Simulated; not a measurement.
HfO2: field-gradient calculation

System: HfO2 (Fm-3m, 3 atoms in the cell).
Method: DFT, PBE, plane-wave PAW, default files, with spin-orbit coupling, frozen cores.

It belongs to a series of runs on one base structure; here: spin-orbit coupling at the relaxed positions.

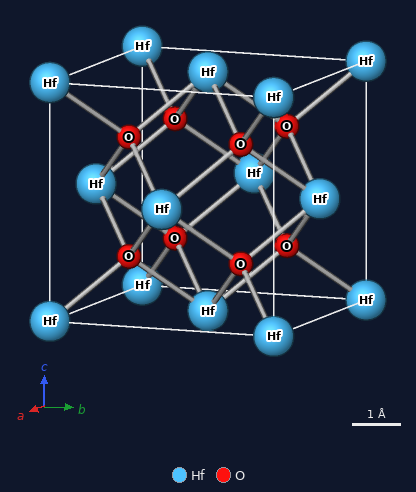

**Figure 1.** The structure as given in the input (ball-and-stick view of the cell 4 times as large as that of the calculation, set on its symmetry axes, seen slightly off an axis).

**Input file**
```yaml
crystal:
  lattice:
    - [0.0, 2.5575, 2.5575]
    - [2.5575, 0.0, 2.5575]
    - [2.5575, 2.5575, 0.0]
  atoms:
    - { symbol: Hf, position: [0.0, 0.0, 0.0] }
    - { symbol: O, position: [0.25, 0.25, 0.25] }
    - { symbol: O, position: [0.75, 0.75, 0.75] }
kpoints:
  mp_grid: { grid: [10, 10, 10] }
scf:
  occupations: { method: fermi_dirac, width: 0.02 }
hamiltonian:
  xc: pbe
  pseudopotentials: { kind: paw_fr, frozen_core: stored }
output:
  forces: true
  stress: true
  populations: true
  efg: { quadrupole_moments_barn: { Hf: 3.365, O: -0.02558 } }
magnetization:
  noncollinear: true
  spin_orbit: true
```

Command:
```bash
dft run input.yaml --threads 1 --pin off --max-ram 3072MiB --backend cpu --events-out ev --progress --plain --runs-dir out
```

**Log**
```
Engine: dft, x86_64-unknown-linux-gnu
Pseudopotentials: kind: paw_fr
Pseudopotential: Hf, paw_fr, valence charge 26, recommended cutoff 420 eV (normal), Hf.paw#standard-fr
Pseudopotential: O, paw_fr, valence charge 6, recommended cutoff 420 eV (normal), O.paw#standard-fr
Functional definition: PBE
  parameter kappa = 0.804
  parameter beta = 0.06672455060314922
  exchange = pbe_x(kappa = kappa, mu = beta*pi^2/3)
  correlation = pbe_c(beta = beta)
non-collinear run that drives no moment, with spin-orbit: no starting moment large enough to seed its density (crystal.atoms[].spin), no starting occupations that ask for one, no magnetisation constraint and no magnetic field, so the semilocal B_xc is pinned to zero
Crystal: 3 atoms, lattice volume = 33.456 Å³
Basis set: ecut = 420 eV, 645 PW (Γ), exchange–correlation on 50×50×50 points (8 copies of the dense FFT grid, shifted against one another)
Bands: 46, of which v1, the nominal top of the filled ones, is band 38 counted from 1 (37 counted from 0)
Symmetry: 48 space group operations + 48 with time reversal
Magnetic group: BNS 225.117 (UNI 1619), of the structure as read, at distance tolerance 3.2e-5 Å
k-points: 47 of 1000
Projection manifold: j_resolved (fully-relativistic pseudo-atomic orbitals)
Non-local potential: Hf, projectors of the file, l = 0: 3, l = 1: 4, l = 2: 4, l = 3: 6
Non-local potential: O, projectors of the file, l = 0: 2, l = 1: 4, l = 2: 2
PAW form: soft (Blöchl's): semilocal exchange-correlation on the pseudo side does not see the compensation charge
PAW one-centre angular grid: Hf, 590 points (default); XC on 64 Gauss nodes
PAW one-centre angular grid: O, 110 points (default); XC on 64 Gauss nodes
Initial density: superposition of atomic densities (chi_scale 0.1, normalization cell, long waves kept (reshape's long-wave potential 0.00 eV rms))
Initial wavefunctions: pseudopotential atomic-orbital guess
Functional: x = pbe(κ = 0.804, μ = 0.2195149727645171), c = pbe(β = 0.06672455060314922)
SCF iter   1: F=—  HF=-16880.439307 eV  |F-HF|=—  |Δ(HF+E_count)|=         —  Δρ=8.01e-2  dr2=1.62e0  dr2_m=0.00e0 (ungated)  ethr=3.10e-3  |M|=0.00e0 ∫|m|=0.00e0 μB  |m|>n=0.0e0 m-floor=0.0e0 τ_xc=0.0e0  β_m=0.30  ⟨swp⟩=5.7  Hψ=4316  notcnv=0
preconditioner: auto → none  [insulator: Δε(μ)=3.029 eV  Ē_g=18.868 eV  σ=0.020 eV  W_gap=1.00  n_scr=14 (ndim 8)  ℏωp=38.5 eV  f_vac=0.002  D(μ)=0.00/eV (n_scr^D=0)  ε∞_Penn≈5.2]
SCF iter   2: F=—  HF=-16880.054063 eV  |F-HF|=—  |Δ(HF+E_count)|=   3.85e-1  Δρ=4.44e-2  dr2=4.38e-1  dr2_m=0.00e0 (ungated)  ethr=3.10e-3  |M|=0.00e0 ∫|m|=0.00e0 μB  |m|>n=0.0e0 m-floor=0.0e0 τ_xc=0.0e0  β_m=0.40  ⟨swp⟩=2.0  Hψ=2125  notcnv=0  defer=174
SCF iter   3: F=—  HF=-16880.008480 eV  |F-HF|=—  |Δ(HF+E_count)|=   4.56e-2  Δρ=2.44e-2  dr2=9.07e-2  dr2_m=0.00e0 (ungated)  ethr=1.15e-3  |M|=0.00e0 ∫|m|=0.00e0 μB  |m|>n=0.0e0 m-floor=0.0e0 τ_xc=0.0e0  β_m=0.42  ⟨swp⟩=2.0  Hψ=1846  notcnv=0  defer=174
SCF iter   4: F=—  HF=-16880.015708 eV  |F-HF|=—  |Δ(HF+E_count)|=   7.23e-3  Δρ=6.84e-3  dr2=6.47e-3  dr2_m=0.00e0 (ungated)  ethr=2.39e-4  |M|=0.00e0 ∫|m|=0.00e0 μB  |m|>n=0.0e0 m-floor=0.0e0 τ_xc=0.0e0  β_m=0.55  ⟨swp⟩=2.0  Hψ=1988  notcnv=0  defer=174
SCF iter   5: F=—  HF=-16880.020263 eV  |F-HF|=—  |Δ(HF+E_count)|=   4.56e-3  Δρ=2.19e-3  dr2=6.47e-4  dr2_m=0.00e0 (ungated)  ethr=1.70e-5  |M|=0.00e0 ∫|m|=0.00e0 μB  |m|>n=0.0e0 m-floor=0.0e0 τ_xc=0.0e0  β_m=0.60  ⟨swp⟩=2.0  Hψ=1988  notcnv=0  defer=174
SCF iter   6: F=—  HF=-16880.020378 eV  |F-HF|=—  |Δ(HF+E_count)|=   1.14e-4  Δρ=1.85e-4  dr2=2.83e-6  dr2_m=0.00e0 (ungated)  ethr=1.70e-6  |M|=0.00e0 ∫|m|=0.00e0 μB  |m|>n=0.0e0 m-floor=0.0e0 τ_xc=0.0e0  β_m=0.67  ⟨swp⟩=2.0  Hψ=1874  notcnv=0  defer=174
SCF iter   7: F=—  HF=-16880.020377 eV  |F-HF|=—  |Δ(HF+E_count)|=   1.04e-6  Δρ=3.28e-5  dr2=1.62e-7  dr2_m=0.00e0 (ungated)  ethr=7.45e-9  |M|=0.00e0 ∫|m|=0.00e0 μB  |m|>n=0.0e0 m-floor=0.0e0 τ_xc=0.0e0  β_m=0.76  ⟨swp⟩=2.0  Hψ=1896  notcnv=0  defer=174
SCF iter   8: F=-16880.020377 eV  HF=-16880.020377 eV  |F-HF|=3.76e-9  |Δ(HF+E_count)|=   1.57e-7  Δρ=3.14e-6  dr2=1.49e-9  dr2_m=0.00e0 (ungated)  ethr=2.63e-10  |M|=0.00e0 ∫|m|=0.00e0 μB  |m|>n=0.0e0 m-floor=0.0e0 τ_xc=0.0e0  ⟨swp⟩=10.1  Hψ=4776  notcnv=0
SCF 1 converged in 8 iterations: F = -16880.020377 eV  dr2 = 1.49e-9
  greatest PAW one-centre occupation: 0.999 electrons in one spin orbital (limit 2), on the Hf atom at site 0 (counted from 0), in its partial waves of l = 0
```

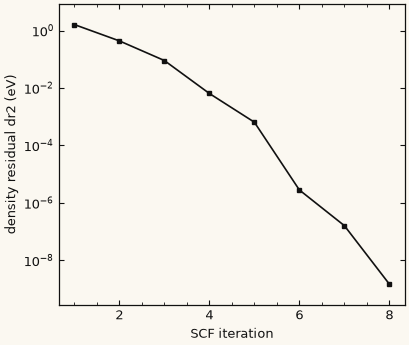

**Figure 2.** Convergence of the self-consistent field: density residual dr2 against the SCF iteration. The residual falls at every step.

```
SCF converged after 8 iterations
Magnetization: |M| = 0.0000 μB,  M = (+0.0000, +0.0000, +0.0000) μB
Absolute magnetization: 0.0000 μB (∫|m|)
  site 0: m = (+0.0000, +0.0000, +0.0000) μB, |m| = 0.0000 μB  (R = 0.91 Å)
  site 1: m = (+0.0000, +0.0000, +0.0000) μB, |m| = 0.0000 μB  (R = 0.91 Å)
  site 2: m = (+0.0000, +0.0000, +0.0000) μB, |m| = 0.0000 μB  (R = 0.91 Å)
Free energy (F): -16880.020377 eV
Harris-Foulkes:  -16880.020377 eV  (|F-HF|=3.76e-9)
Internal energy: -16880.020377 eV  (E = F + TS)
E sigma→0 (E₀):  -16880.020377 eV
Fermi energy:    17.388407 eV
--- Per-component energies (eV) ---
  E_band       = 31.860567
  E_kinetic    = 770.043514
  E_local      = -5811.011905  (includes V_loc(G=0)·N_el)
  E_nonlocal   = -1149.068129
  E_hartree    = 2659.639325
  E_xc         = -446.997763
  E_vxc        = -454.175780  (∫ρ·V_xc dr)
  E_paw        = -7260.523214  (= ΣΔE_a)
  E_vpaw       = 1356.791075  (= ΣTr[D̂ρ^β])
  E_aug_tail   = 0.004954  (compensation charges beyond the density's cutoff)
  E_ewald      = -5642.107159
  E_smearing   = -0.000000  (= −TS)
  E_closure    = 0.000000  (closes the sum)
  Σ components = -16880.020377   (vs F -16880.020377, Δ=0.00e0)
--- Forces (eV/Å), atoms counted from 1 ---
  atom   1  Hf    -0.00000000     0.00000000    -0.00000000
  atom   2  O      0.00000000     0.00000000     0.00000000
  atom   3  O     -0.00000000    -0.00000000    -0.00000000
  max |Σ_I F_I| component: 2.60e-18 eV/Å
--- Stress (GPa, compression-positive) ---
       -2.670850       0.000000       0.000000
        0.000000      -2.670850      -0.000000
       -0.000000      -0.000000      -2.670850
  P = ⅓ Tr σ = -2.6708 GPa (-26.708 kbar)
--- PAW observables at the nuclei: V_zz in 10²¹ V/m², potentials from the cell's mean, atoms counted from 1 ---
  atom   1  Hf V_zz =    -0.000000   η = 0.0000   by run symmetry: forbidden   C_q = -0.0000 MHz
            electrostatic potential = -14228.924424 V   contact ρ = none
  atom   2  O  V_zz =    +0.000000   η = 0.0000   by run symmetry: forbidden   C_q = -0.0000 MHz
            electrostatic potential = -631.304697 V   contact ρ = none
  atom   3  O  V_zz =    +0.000000   η = 0.0000   by run symmetry: forbidden   C_q = -0.0000 MHz
            electrostatic potential = -631.304697 V   contact ρ = none
--- Band table (eV; the first three rows and the last of 47) ---
  k-point 0: bands = ["-45.5101", "-45.5101", "-19.7660", "-19.7660", "-11.9636", "-11.9636", "-11.9636", "-11.9636", "-3.0836", "-3.0836", "-0.3499", "-0.3499", "3.6566", "3.6566", "3.6566", "3.6566", "3.7787", "3.7787", "5.3667", "5.3667", "5.4122", "5.4122", "5.4122", "5.4122", "5.5455", "5.5455", "10.2831", "10.2831", "10.2831", "10.2831", "10.3243", "10.3243", "14.8140", "14.8140", "14.9660", "14.9660", "14.9660", "14.9660", "19.3545", "19.3545", "19.3545", "19.3545", "21.1079", "21.1079", "25.5341", "25.5341"]
  k-point 1: bands = ["-45.5089", "-45.5089", "-19.7734", "-19.7734", "-12.0039", "-12.0039", "-11.9693", "-11.9693", "-2.9541", "-2.9541", "-0.4381", "-0.4381", "3.6564", "3.6564", "3.6581", "3.6581", "3.7665", "3.7665", "5.3691", "5.3691", "5.4109", "5.4109", "5.4116", "5.4116", "5.5267", "5.5267", "10.3808", "10.3808", "10.4022", "10.4022", "10.5680", "10.5680", "14.5694", "14.5694", "14.7204", "14.7204", "14.7828", "14.7828", "19.5241", "19.5241", "19.5503", "19.5503", "21.5202", "21.5202", "25.1296", "25.1296"]
  k-point 2: bands = ["-45.5058", "-45.5058", "-19.7927", "-19.7927", "-12.1055", "-12.1055", "-11.9842", "-11.9842", "-2.6185", "-2.6185", "-0.6484", "-0.6484", "3.6558", "3.6558", "3.6623", "3.6623", "3.7394", "3.7394", "5.3758", "5.3758", "5.4079", "5.4079", "5.4099", "5.4099", "5.4881", "5.4881", "10.6388", "10.6388", "10.6596", "10.6596", "11.2455", "11.2455", "13.9155", "13.9155", "14.2835", "14.2835", "14.3914", "14.3914", "19.8407", "19.8407", "19.9371", "19.9371", "22.2697", "22.2697", "24.4628", "24.4628"]
  k-point 46: bands = ["-45.4937", "-45.4937", "-19.8673", "-19.8673", "-12.3450", "-12.3450", "-12.1779", "-12.1779", "-1.3511", "-1.3511", "-1.1137", "-1.1137", "3.6667", "3.6667", "3.6696", "3.6696", "3.6763", "3.6763", "5.3950", "5.3950", "5.4018", "5.4018", "5.4101", "5.4101", "5.4175", "5.4175", "10.0131", "10.0131", "10.8989", "10.8989", "12.7028", "12.7028", "13.2973", "13.2973", "14.1125", "14.1125", "15.3446", "15.3446", "20.0676", "20.0676", "20.6289", "20.6289", "22.2421", "22.2421", "22.6513", "22.6513"]
--- Löwdin populations: 3 sites ---
  site symbol       q [e]
     0     Hf     24.5133
     1      O      6.6941
     2      O      6.6941
  spilling = 0.002591 (of n_electrons = 38.000000)
```

**File populations.tsv**
```
# site	symbol	l	j	q
# orbitals = lowdin
# n_electrons = 38.000000
# spilling = 0.002591
0	Hf	0_5S	0.5	1.970370
0	Hf	0_6S	0.5	0.449398
0	Hf	1_5P	0.5	1.996714
0	Hf	1_5P	1.5	3.990528
0	Hf	2_5D	1.5	0.854002
0	Hf	2_5D	2.5	1.253778
0	Hf	3_4F	2.5	5.999378
0	Hf	3_4F	3.5	7.999118
1	O	0_2S	0.5	1.704800
1	O	1_2P	0.5	1.669407
1	O	1_2P	1.5	3.319912
2	O	0_2S	0.5	1.704800
2	O	1_2P	0.5	1.669407
2	O	1_2P	1.5	3.319912
```

**Summary**

| quantity | value |
| --- | --- |
| outcome | converged |
| space group (tolerance 0.01 Å) | Fm-3m (225) |
| electrons treated | 38 |
| free energy | −16880.0204 eV |
| Fermi energy | 17.388 eV |
| gap on the k-point mesh | 3.72 eV |
| net moment of the cell | 0.00 μB |
| integrated absolute moment | 0.00 μB |
| pressure | −2.67 GPa |
| field gradient V_zz (10²¹ V/m²) | zero at all sites |
| largest force (length of the vector), held atoms and coordinates included | under 0.001 eV/Å |
| hardware | 1 thread of Intel Xeon @ 2.50GHz (Skylake/Cascade Lake), 189 GiB of memory available, shared host |
| wall time | 29 s |
| peak memory | 0.51 GiB |
